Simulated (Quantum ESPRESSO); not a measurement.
# Atoms in BaMoO₃

BaMoO₃ (space group Pm3̄m, No. 221), with a = 3.986 Å. This is the relaxed structure, by LDA in Quantum ESPRESSO.

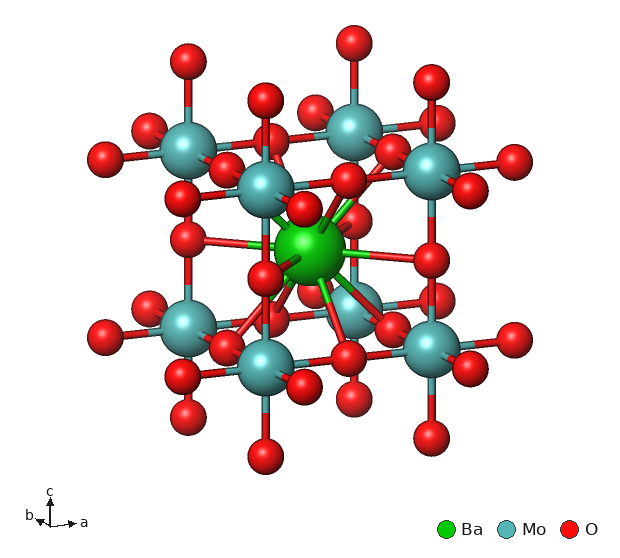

Atoms beyond the cell are drawn where they complete the neighbours of those inside.

Around each Ba lie twelve O, at the corners of a regular cuboctahedron, 2.82 Å away. Around each Mo lie six O, at the corners of a regular octahedron, 1.99 Å away. The BaO₁₂ cuboctahedra share faces and corners with one another. The MoO₆ octahedra share corners with one another. Each O is bound to four Ba and two Mo. Taken together, the bonds run through the whole crystal in three dimensions.

With 1 formula unit in a cell of 63.3 Å³ the density is 7.37 g/cm³. The structure is taken as given: this run doesn't tell whether it is the form that the compound takes at room conditions.

Cost of the run (Quantum ESPRESSO's pw.x, cell relaxation, LDA, BaMoO3, 5 atoms, k-mesh 6×6×6, cutoff 612.3 eV): 33 s of wall time on 4 MPI ranks of Arm Neoverse V2, shared host.

[This study's Quantum ESPRESSO runs used version 7.5.]
